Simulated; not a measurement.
# AlBFH₃: single points with varied inputs

Aim: run AlBFH₃ under a spread of inputs, and see what each costs and gives.

Computed with an electronic-structure code, Gaussian basis. Level: the settings change from run to run.

1 further run of the same task is left out (it didn't finish).

## (1) The relaxed structure

The geometry comes from an earlier relaxation with PBE0-D4 in a triple-zeta def2 set; it is a stationary point.

SMILES `F[BH][AlH2]`, 6 atoms, charge 0, spin multiplicity 1.

Atoms are counted from 1 here; the program's logs count them from 0.

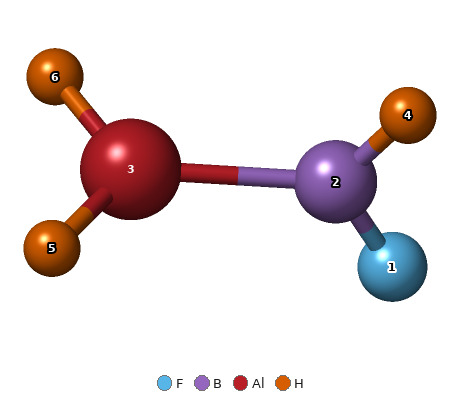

The geometry (fluorine blue, boron purple, aluminium red, hydrogen orange); atoms are numbered from 1 in the order of the file.

## (2) MP2/cc-pVTZ

Set apart from the defaults: relativity set to none, high accuracy, the search for lower states set to light.

Contents of in.yaml:

```yaml
crystal:
  periodic: [false, false, false]
  atoms:
    - {symbol: F, position_ang: [-0.478469, -2.079129, -0.109508]}
    - {symbol: B, position_ang: [-0.701468, -0.798004, -0.384108]}
    - {symbol: Al, position_ang: [0.643845, 0.736041, 0.326913]}
    - {symbol: H, position_ang: [-1.694497, -0.598876, -1.045531]}
    - {symbol: H, position_ang: [1.874388, 1.220452, -0.559820]}
    - {symbol: H, position_ang: [0.398301, 1.455515, 1.725856]}
basis:
  gaussian: {orbitals: cc-pVTZ}
hamiltonian: {xc: {name: HF}, pseudopotentials: {relativity: none}}
correlation: {method: mp2}
accuracy: high
scf: {lower_state_search: light}
```

The run is started by

```bash
> dft run in.yaml --threads 2 --pin off --events-out ev --progress --plain --max-ram 4352MiB
```

Log:

```text
Functional definition: HF
  name "HF"
  cite "Fock, Z. Phys. 61, 126 (1930) doi:10.1007/BF01340294"
  parent pbe
  exchange = exact_x
  correlation = 0
2311 factors; integrals over basis functions are off by at most 3.3e-9 eV
mean field evaluation 1: about -10008.1786 eV, gradient 2.5e1 eV
mean field evaluation 2: about -10008.1831 eV, gradient 2.5e1 eV
mean field evaluation 4: about -10009.7433 eV, gradient 2.5e0 eV
mean field evaluation 8: about -10009.7737 eV, gradient 8.4e-5 eV
mean field -10009.77367134 eV, -367.8523975533 hartree, gradient 1.1e-8 eV, S^2 0.000000; 0 other end points of the search recorded, 0 dependent functions left out
7 core orbitals not correlated: weight in the atoms' cores, before any rotation towards them, 1.000 or more for the frozen orbitals, at most 0.000 for the correlated occupied ones
reference -10009.77367134 eV, -367.8523975533 hartree; 8, 8 occupied and 121, 121 virtual orbitals, 2311 factors
second order -11.63109095 eV of doubles, -0.00000000 eV of singles
Total energy: -10021.40476228 eV, -368.2798322618 hartree
```

It took 3.3 s on 2 threads of Arm Neoverse V1, shared host; peak memory 0.4 GiB.

## (3) wPBEh/6-31G*

Options: multiplicity 3, atoms shaken by 0.03 Å.

Contents of in.yaml:

```yaml
crystal:
  periodic: [false, false, false]
  atoms:
    - {symbol: F, position_ang: [-0.445300, -2.092695, -0.114151]}
    - {symbol: B, position_ang: [-0.674216, -0.760508, -0.409527]}
    - {symbol: Al, position_ang: [0.630028, 0.704748, 0.298555]}
    - {symbol: H, position_ang: [-1.698443, -0.612809, -1.045713]}
    - {symbol: H, position_ang: [1.807277, 1.216328, -0.573031]}
    - {symbol: H, position_ang: [0.381703, 1.423956, 1.762718]}
basis:
  gaussian: {orbitals: "6-31G*"}
magnetization: {spin_polarized: true, initial_magnetization: 2}
hamiltonian: {xc: {name: wPBEh}}
```

Same command.

Log:

```text
Functional definition: wPBEh
  name "wPBEh"
  cite "Heyd, Scuseria & Ernzerhof, J. Chem. Phys. 118, 8207 (2003) doi:10.1063/1.1564060"
  cite "Krukau, Vydrov, Izmaylov & Scuseria, J. Chem. Phys. 125, 224106 (2006) doi:10.1063/1.2404663"
  cite "Heyd & Scuseria, J. Chem. Phys. 120, 7274 (2004) doi:10.1063/1.1668634"
  cite "Ernzerhof & Perdew, J. Chem. Phys. 109, 3313 (1998) doi:10.1063/1.476928"
  cite "Perdew, Burke & Ernzerhof, Phys. Rev. Lett. 77, 3865 (1996) doi:10.1103/PhysRevLett.77.3865"
  parent pbe
  parameter a = 0.25
  parameter omega = 0.11/bohr
  exchange = wpbe_x - a*pbe_x_sr(omega) + a*exact_x_sr(omega)
  correlation = pbe_c
527 factors; integrals over basis functions are off by at most 9.6e-4 eV
82 factors; integrals over basis functions are off by at most 3.7e-7 eV
mean field evaluation 1: about -10027.7322 eV, gradient 1.5e1 eV
mean field evaluation 2: about -10024.7602 eV, gradient 2.7e1 eV
mean field evaluation 4: about -10028.7303 eV, gradient 1.3e0 eV
mean field evaluation 8: about -10028.8425 eV, gradient 1.0e-1 eV
mean field evaluation 16: about -10028.8426 eV, gradient 3.3e-3 eV
mean field evaluation 32: about -10027.5254 eV, gradient 9.6e0 eV
mean field -10028.84258740 eV, -368.5531672933 hartree, gradient 7.0e-6 eV, S^2 2.004527; 3 other end points of the search recorded, 0 dependent functions left out
reference -10028.84263213 eV, -368.5531689371 hartree; 16, 14 occupied and 39, 41 virtual orbitals, 527 factors
Total energy: -10028.84263213 eV, -368.5531689371 hartree
```

Run time: 2.8 s. Hardware: 2 threads of Arm Neoverse V1, shared host.

⟨S²⟩ 2.005.

## (4) BHLYP/6-31G

This run has D4 dispersion.

Contents of in.yaml:

```yaml
crystal:
  periodic: [false, false, false]
  atoms:
    - {symbol: F, position_ang: [-0.478469, -2.079129, -0.109508]}
    - {symbol: B, position_ang: [-0.701468, -0.798004, -0.384108]}
    - {symbol: Al, position_ang: [0.643845, 0.736041, 0.326913]}
    - {symbol: H, position_ang: [-1.694497, -0.598876, -1.045531]}
    - {symbol: H, position_ang: [1.874388, 1.220452, -0.559820]}
    - {symbol: H, position_ang: [0.398301, 1.455515, 1.725856]}
basis:
  gaussian: {orbitals: 6-31G}
hamiltonian: {xc: {name: BHLYP}, dispersion: d4}
```

The command is unchanged.

Log:

```text
Functional definition: BHLYP
  name "BHLYP"
  cite "Becke, J. Chem. Phys. 98, 1372 (1993) doi:10.1063/1.464304"
  cite "Becke, Phys. Rev. A 38, 3098 (1988) doi:10.1103/PhysRevA.38.3098"
  cite "Lee, Yang & Parr, Phys. Rev. B 37, 785 (1988) doi:10.1103/PhysRevB.37.785"
  parameter a = 0.5
  exchange = (1 - a)*b88_x + a*exact_x
  correlation = lyp_c
435 factors; integrals over basis functions are off by at most 2.3e-4 eV
mean field evaluation 1: about -10034.7851 eV, gradient 2.2e1 eV
mean field evaluation 2: about -10034.7671 eV, gradient 2.6e1 eV
mean field evaluation 4: about -10035.7361 eV, gradient 2.1e-1 eV
mean field evaluation 8: about -10035.7323 eV, gradient 1.3e-3 eV
mean field -10035.73229440 eV, -368.8063593556 hartree, gradient 6.0e-5 eV, S^2 0.000000; 0 other end points of the search recorded, 0 dependent functions left out
reference -10035.73245372 eV, -368.8063652104 hartree; 15, 15 occupied and 22, 22 virtual orbitals, 435 factors
Total energy: -10035.82453413 eV, -368.8097491029 hartree
```

Run time: 0.45 s. Hardware: 2 threads of Arm Neoverse V1, shared host.

## (5) SPW92/6-31G*

Changes to in.yaml since step 4:

```diff
@@ -10,3 +10,4 @@
 basis:
-  gaussian: {orbitals: 6-31G}
-hamiltonian: {xc: {name: BHLYP}, dispersion: d4}
+  gaussian: {orbitals: "6-31G*"}
+hamiltonian: {xc: {name: SPW92}}
+output: {forces: true}
```

Launched as before.

Log:

```text
Functional definition: SPW92
  name "SPW92"
  cite "Dirac, Proc. Camb. Phil. Soc. 26, 376 (1930) doi:10.1017/S0305004100016108"
  cite "Slater, Phys. Rev. 81, 385 (1951) doi:10.1103/PhysRev.81.385"
  cite "Perdew & Wang, Phys. Rev. B 45, 13244 (1992) doi:10.1103/PhysRevB.45.13244"
  exchange = slater_x
  correlation = pw_c
609 factors; their error is unknown
mean field evaluation 1: about -9982.1452 eV, gradient 2.3e1 eV
mean field evaluation 2: about -9981.8518 eV, gradient 3.2e1 eV
mean field evaluation 4: about -9983.5270 eV, gradient 1.5e0 eV
mean field evaluation 8: about -9983.5011 eV, gradient 2.0e-2 eV
mean field -9983.50112275 eV, -366.8868992008 hartree, gradient 3.8e-5 eV, S^2 0.000000; 0 other end points of the search recorded, 0 dependent functions left out
the calculation of the forces begins
reference -9983.50116247 eV, -366.8869006605 hartree; 15, 15 occupied and 40, 40 virtual orbitals, 609 factors
Total energy: -9983.50116247 eV, -366.8869006605 hartree
Atom 0 at    -0.478469    -2.079129    -0.109508 Å, force     0.001400     0.179292    -0.016706 eV/Å
Atom 1 at    -0.701468    -0.798004    -0.384108 Å, force     0.300638    -0.132891     0.205613 eV/Å
Atom 2 at     0.643845     0.736041     0.326913 Å, force    -0.272679    -0.338151    -0.141494 eV/Å
Atom 3 at    -1.694497    -0.598876    -1.045531 Å, force    -0.207479     0.071299    -0.140547 eV/Å
Atom 4 at     1.874388     1.220452    -0.559820 Å, force     0.195421     0.093046    -0.118571 eV/Å
Atom 5 at     0.398301     1.455515     1.725856 Å, force    -0.017301     0.127403     0.211705 eV/Å
Dipole moment:    -0.039683     0.016796    -0.027241 e Å
```

Wall time 0.4 s (2 threads of Arm Neoverse V1, shared host).

Largest force 0.457 eV/Å, dipole 0.24 D.

## (6) B97M-V/aug-pcseg-2

Changes to in.yaml since step 5:

```diff
@@ -10,4 +10,4 @@
 basis:
-  gaussian: {orbitals: "6-31G*"}
-hamiltonian: {xc: {name: SPW92}}
+  gaussian: {orbitals: aug-pcseg-2}
+hamiltonian: {xc: {name: B97M-V}}
 output: {forces: true}
```

The command is unchanged.

Log:

```text
Functional definition: B97M-V
  name "B97M-V"
  cite "Mardirossian & Head-Gordon, J. Chem. Phys. 142, 074111 (2015) doi:10.1063/1.4907719"
  cite "Becke, J. Chem. Phys. 107, 8554 (1997) doi:10.1063/1.475007"
  cite "Vydrov & Van Voorhis, J. Chem. Phys. 133, 244103 (2010) doi:10.1063/1.3521275"
  # Of w^i u^j: cxij and so on, Table III.
  parameter cx00 = 1.000
  parameter cx01 = 1.308
  parameter cx02 = 1.901
  parameter cx10 = 0.416
  parameter cx11 = 3.070
  parameter css00 = 1.000
  parameter css02 = -1.855
  parameter css10 = -5.668
  parameter css32 = -20.497
  parameter css42 = -20.364
  parameter cos00 = 1.000
  parameter cos01 = 1.573
  parameter cos03 = -6.298
  parameter cos10 = 2.535
  parameter cos32 = -6.427
  parameter b = 6.0
  parameter c = 0.01
  gx(w, u) = cx00 + cx01*u + cx02*u^2 + (cx10 + cx11*u)*w
  gss(w, u) = css00 + css02*u^2 + css10*w + (css32*w^3 + css42*w^4)*u^2
  gos(w, u) = cos00 + cos01*u + cos03*u^3 + cos10*w + cos32*w^3*u^2
  exchange = spin_sum(e_x_unif_s*gx(b97_w, b97_u_x))
  correlation = spin_sum(e_c_pw_mod_same_spin*gss(b97_w, b97_u_same))
      + integral(e_c_pw_mod_opposite_spin*gos(b97_w_opposite, b97_u_opposite)) + vv10(b, c)
890 factors; their error is unknown
mean field evaluation 1: about -10036.0275 eV, gradient 3.0e1 eV
mean field evaluation 2: about -10035.3556 eV, gradient 4.2e1 eV
mean field evaluation 4: about -10038.1831 eV, gradient 1.5e0 eV
mean field evaluation 8: about -10038.1905 eV, gradient 2.5e-2 eV
mean field evaluation 16: about -10038.1596 eV, gradient 1.5e-5 eV
mean field -10038.15960194 eV, -368.8955612622 hartree, gradient 2.5e-5 eV, S^2 0.000000; 0 other end points of the search recorded, 0 dependent functions left out
the calculation of the forces begins
reference -10038.15969173 eV, -368.8955645622 hartree; 15, 15 occupied and 196, 196 virtual orbitals, 890 factors
Total energy: -10038.15969173 eV, -368.8955645622 hartree
Atom 0 at    -0.478469    -2.079129    -0.109508 Å, force    -0.045457     0.236694    -0.052812 eV/Å
Atom 1 at    -0.701468    -0.798004    -0.384108 Å, force     0.062008    -0.174305     0.055791 eV/Å
Atom 2 at     0.643845     0.736041     0.326913 Å, force    -0.053273    -0.037317    -0.030670 eV/Å
Atom 3 at    -1.694497    -0.598876    -1.045531 Å, force     0.071731     0.014180     0.045538 eV/Å
Atom 4 at     1.874388     1.220452    -0.559820 Å, force    -0.059123    -0.013231     0.055110 eV/Å
Atom 5 at     0.398301     1.455515     1.725856 Å, force     0.024113    -0.026021    -0.072956 eV/Å
Dipole moment:    -0.062636     0.038805    -0.044276 e Å
```

Run time: 12 s. Hardware: 2 threads of Arm Neoverse V1, shared host.

Largest force 0.247 eV/Å, dipole 0.41 D.

## (7) r2SCAN/pcseg-2

This run has coordinates scaled by 1.12, a grid of angular degree 11, a point charge of -1.00 e beside it.

Contents of in.yaml:

```yaml
crystal:
  periodic: [false, false, false]
  atoms:
    - {symbol: F, position_ang: [-0.535885, -2.328625, -0.122649]}
    - {symbol: B, position_ang: [-0.785645, -0.893765, -0.430201]}
    - {symbol: Al, position_ang: [0.721107, 0.824366, 0.366142]}
    - {symbol: H, position_ang: [-1.897837, -0.670741, -1.170995]}
    - {symbol: H, position_ang: [2.099315, 1.366906, -0.626999]}
    - {symbol: H, position_ang: [0.446097, 1.630177, 1.932958]}
basis:
  gaussian: {orbitals: pcseg-2, final_grid: {core_spheres: 5, valence_spheres: 4, degree: 11}, point_charges: [{charge: -1.00, position_ang: [6.479, -0.716, 0.572]}]}
hamiltonian: {xc: {name: r2SCAN}}
```

Same command.

Log:

```text
Functional definition: r2SCAN
  name "r2SCAN"
  cite "Furness, Kaplan, Ning, Perdew & Sun, J. Phys. Chem. Lett. 11, 8208 (2020) doi:10.1021/acs.jpclett.0c02405"
  cite "Furness, Kaplan, Ning, Perdew & Sun, J. Phys. Chem. Lett. 11, 9248 (2020) doi:10.1021/acs.jpclett.0c03077"
  parent r2scan
  parameter k0 = 0.174
  parameter k1 = 0.065
  parameter a1 = 4.9479
  exchange = r2scan_x(k0 = k0, k1 = k1, a1 = a1)
  correlation = r2scan_c
749 factors; their error is unknown
mean field evaluation 1: about -10035.0705 eV, gradient 3.1e1 eV
mean field evaluation 2: about -10031.0388 eV, gradient 6.1e1 eV
mean field evaluation 4: about -10036.8654 eV, gradient 1.9e0 eV
mean field evaluation 8: about -10036.8936 eV, gradient 7.1e-2 eV
mean field evaluation 16: about -10036.8511 eV, gradient 9.0e-5 eV
mean field -10036.85112012 eV, -368.8474754422 hartree, gradient 3.4e-5 eV, S^2 0.000000; 0 other end points of the search recorded, 0 dependent functions left out
reference -10036.85114773 eV, -368.8474764572 hartree; 15, 15 occupied and 121, 121 virtual orbitals, 749 factors
Total energy: -10036.85114773 eV, -368.8474764572 hartree
```

It took 1.1 s on 2 threads of Arm Neoverse V1, shared host.

## (8) PBEsol/def2-SVPD

Set apart from the defaults: coordinates scaled by 1.12, density fitting with cc-pVTZ-jkfit, D3(BJ) dispersion, relativity set to scalar.

Changes to in.yaml since step 7:

```diff
@@ -10,3 +10,3 @@
 basis:
-  gaussian: {orbitals: pcseg-2, final_grid: {core_spheres: 5, valence_spheres: 4, degree: 11}, point_charges: [{charge: -1.00, position_ang: [6.479, -0.716, 0.572]}]}
-hamiltonian: {xc: {name: r2SCAN}}
+  gaussian: {orbitals: def2-SVPD, fitting: {mean_field: cc-pVTZ-jkfit}}
+hamiltonian: {xc: {name: PBEsol}, dispersion: d3bj, pseudopotentials: {relativity: scalar}}
```

Same command.

Log:

```text
Functional definition: PBEsol
  name "PBEsol"
  cite "Perdew et al., Phys. Rev. Lett. 100, 136406 (2008) doi:10.1103/PhysRevLett.100.136406"
  cite "Perdew, Burke & Ernzerhof, Phys. Rev. Lett. 77, 3865 (1996) doi:10.1103/PhysRevLett.77.3865"
  parent pbesol
  exchange = pbesol_x
  correlation = pbesol_c
369 factors; integrals over basis functions are off by at most 2.6e-1 eV
mean field evaluation 1: about -10011.6290 eV, gradient 2.8e1 eV
mean field evaluation 2: about -10004.7422 eV, gradient 7.2e1 eV
mean field evaluation 4: about -10013.4679 eV, gradient 2.5e0 eV
mean field evaluation 8: about -10013.4924 eV, gradient 4.2e-2 eV
mean field -10013.49241741 eV, -367.9890589507 hartree, gradient 5.4e-5 eV, S^2 0.000000; 0 other end points of the search recorded, 0 dependent functions left out
reference -10013.49247187 eV, -367.9890609521 hartree; 15, 15 occupied and 76, 76 virtual orbitals, 369 factors
Total energy: -10013.52561544 eV, -367.9902789559 hartree
Relativity: scalar
```

Wall time 0.65 s (2 threads of Arm Neoverse V1, shared host).

## (9) revPBE0/6-31G

Options: D3(BJ) dispersion.

Contents of in.yaml:

```yaml
crystal:
  periodic: [false, false, false]
  atoms:
    - {symbol: F, position_ang: [-0.478469, -2.079129, -0.109508]}
    - {symbol: B, position_ang: [-0.701468, -0.798004, -0.384108]}
    - {symbol: Al, position_ang: [0.643845, 0.736041, 0.326913]}
    - {symbol: H, position_ang: [-1.694497, -0.598876, -1.045531]}
    - {symbol: H, position_ang: [1.874388, 1.220452, -0.559820]}
    - {symbol: H, position_ang: [0.398301, 1.455515, 1.725856]}
basis:
  gaussian: {orbitals: 6-31G}
hamiltonian: {xc: {name: revPBE0}, dispersion: d3bj}
output: {forces: true}
```

Launched as before.

Log:

```text
Functional definition: revPBE0
  name "revPBE0"
  cite "Zhang & Yang, Phys. Rev. Lett. 80, 890 (1998) doi:10.1103/PhysRevLett.80.890"
  cite "Adamo & Barone, J. Chem. Phys. 110, 6158 (1999) doi:10.1063/1.478522"
  cite "Perdew, Burke & Ernzerhof, Phys. Rev. Lett. 77, 3865 (1996) doi:10.1103/PhysRevLett.77.3865"
  parameter a = 0.25
  parameter kappa = 1.245
  parameter beta = 0.06672455060314922
  exchange = (1 - a)*pbe_x(kappa = kappa, mu = beta*pi^2/3) + a*exact_x
  correlation = pbe_c(beta = beta)
435 factors; integrals over basis functions are off by at most 2.3e-4 eV
mean field evaluation 1: about -10033.2785 eV, gradient 2.2e1 eV
mean field evaluation 2: about -10032.6696 eV, gradient 3.1e1 eV
mean field evaluation 4: about -10034.1553 eV, gradient 3.5e-1 eV
mean field evaluation 8: about -10034.1477 eV, gradient 2.0e-2 eV
mean field -10034.14775035 eV, -368.7481284357 hartree, gradient 1.8e-5 eV, S^2 0.000000; 0 other end points of the search recorded, 0 dependent functions left out
the calculation of the forces begins
reference -10034.14778772 eV, -368.7481298090 hartree; 15, 15 occupied and 22, 22 virtual orbitals, 435 factors
Total energy: -10034.29823875 eV, -368.7536587824 hartree
Atom 0 at    -0.478469    -2.079129    -0.109508 Å, force     0.403043    -2.071898     0.472214 eV/Å
Atom 1 at    -0.701468    -0.798004    -0.384108 Å, force    -0.453042     1.979159    -0.496406 eV/Å
Atom 2 at     0.643845     0.736041     0.326913 Å, force    -0.241664    -0.253602    -0.130150 eV/Å
Atom 3 at    -1.694497    -0.598876    -1.045531 Å, force     0.070478     0.082493     0.037812 eV/Å
Atom 4 at     1.874388     1.220452    -0.559820 Å, force     0.257906     0.108215    -0.170304 eV/Å
Atom 5 at     0.398301     1.455515     1.725856 Å, force    -0.036721     0.155633     0.286834 eV/Å
Dipole moment:    -0.051224     0.119463    -0.045149 e Å
```

Run time: 0.6 s. Hardware: 2 threads of Arm Neoverse V1, shared host.

Largest force 2.163 eV/Å, dipole 0.66 D.

## (10) wPBEh/cc-pVDZ

Changes to in.yaml since step 9:

```diff
@@ -10,4 +10,4 @@
 basis:
-  gaussian: {orbitals: 6-31G}
-hamiltonian: {xc: {name: revPBE0}, dispersion: d3bj}
+  gaussian: {orbitals: cc-pVDZ}
+hamiltonian: {xc: {name: wPBEh}}
 output: {forces: true}
```

Launched as before.

Log:

```text
Functional definition: wPBEh
  name "wPBEh"
  cite "Heyd, Scuseria & Ernzerhof, J. Chem. Phys. 118, 8207 (2003) doi:10.1063/1.1564060"
  cite "Krukau, Vydrov, Izmaylov & Scuseria, J. Chem. Phys. 125, 224106 (2006) doi:10.1063/1.2404663"
  cite "Heyd & Scuseria, J. Chem. Phys. 120, 7274 (2004) doi:10.1063/1.1668634"
  cite "Ernzerhof & Perdew, J. Chem. Phys. 109, 3313 (1998) doi:10.1063/1.476928"
  cite "Perdew, Burke & Ernzerhof, Phys. Rev. Lett. 77, 3865 (1996) doi:10.1103/PhysRevLett.77.3865"
  parent pbe
  parameter a = 0.25
  parameter omega = 0.11/bohr
  exchange = wpbe_x - a*pbe_x_sr(omega) + a*exact_x_sr(omega)
  correlation = pbe_c
568 factors; integrals over basis functions are off by at most 1.0e-3 eV
67 factors; integrals over basis functions are off by at most 6.2e-7 eV
mean field evaluation 1: about -10031.6368 eV, gradient 2.3e1 eV
mean field evaluation 2: about -10031.4413 eV, gradient 2.9e1 eV
mean field evaluation 4: about -10032.7365 eV, gradient 7.1e-1 eV
mean field evaluation 8: about -10032.7331 eV, gradient 2.7e-2 eV
mean field -10032.73313203 eV, -368.6961421714 hartree, gradient 5.3e-5 eV, S^2 0.000000; 0 other end points of the search recorded, 0 dependent functions left out
the calculation of the forces begins
reference -10032.73317184 eV, -368.6961436342 hartree; 15, 15 occupied and 46, 46 virtual orbitals, 568 factors
Total energy: -10032.73317184 eV, -368.6961436342 hartree
Atom 0 at    -0.478469    -2.079129    -0.109508 Å, force     0.130821    -0.577458     0.144027 eV/Å
Atom 1 at    -0.701468    -0.798004    -0.384108 Å, force     0.069991     0.495185    -0.007337 eV/Å
Atom 2 at     0.643845     0.736041     0.326913 Å, force    -0.101156    -0.112191    -0.053938 eV/Å
Atom 3 at    -1.694497    -0.598876    -1.045531 Å, force    -0.196292     0.082226    -0.134396 eV/Å
Atom 4 at     1.874388     1.220452    -0.559820 Å, force     0.104038     0.046998    -0.060889 eV/Å
Atom 5 at     0.398301     1.455515     1.725856 Å, force    -0.007402     0.065240     0.112532 eV/Å
Dipole moment:    -0.037157     0.068938    -0.030925 e Å
```

Run time: 0.95 s. Hardware: 2 threads of Arm Neoverse V1, shared host.

Largest force 0.609 eV/Å, dipole 0.40 D.

## (11) All runs side by side

| level | charge | multiplicity | geometry | functions | energy (eV) | time |
| --- | --- | --- | --- | --- | --- | --- |
| MP2/cc-pVTZ | 0 | 1 | relaxed | 136 | -10021.405 | 3.3 s |
| wPBEh/6-31G* | 0 | 3 | shaken | 55 | -10028.843 | 2.8 s |
| BHLYP/6-31G | 0 | 1 | relaxed | 37 | -10035.825 | 0.45 s |
| SPW92/6-31G* | 0 | 1 | relaxed | 55 | -9983.501 | 0.4 s |
| B97M-V/aug-pcseg-2 | 0 | 1 | relaxed | 211 | -10038.160 | 12 s |
| r2SCAN/pcseg-2 | 0 | 1 | scaled, point charge | 136 | -10036.851 | 1.1 s |
| PBEsol/def2-SVPD | 0 | 1 | scaled | 91 | -10013.526 | 0.65 s |
| revPBE0/6-31G | 0 | 1 | relaxed | 37 | -10034.298 | 0.6 s |
| wPBEh/cc-pVDZ | 0 | 1 | relaxed | 61 | -10032.733 | 0.95 s |

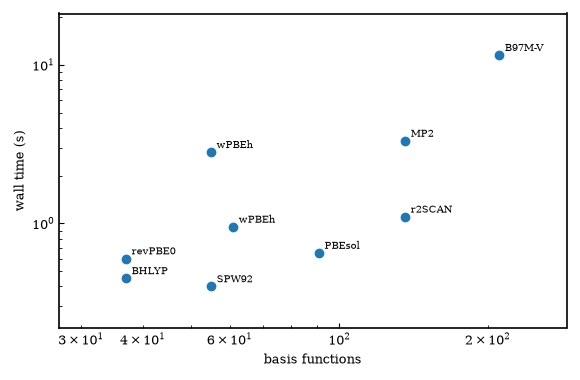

Wall time against the number of basis functions (shared host).

## (12) Results

```
                                         quantity                     value
                                             runs                         9
                                         quickest       SPW92/6-31G*, 0.4 s
                                          slowest  B97M-V/aug-pcseg-2, 12 s
spread of total energies, same state and geometry                   54.7 eV
                  dipole, same state and geometry            0.24 to 0.66 D
```

In words: Run time spans a factor of 29, from SPW92/6-31G* to B97M-V/aug-pcseg-2. The jobs differ in tasks and options as well as level. Total energies at one charge and spin differ by 55 eV between levels, so only differences within one level mean anything. At the PBE0-D4/def2-TZVP geometry and in the same state, runs without warnings or point charges leave forces up to 2.16 eV/Å (revPBE0/6-31G).
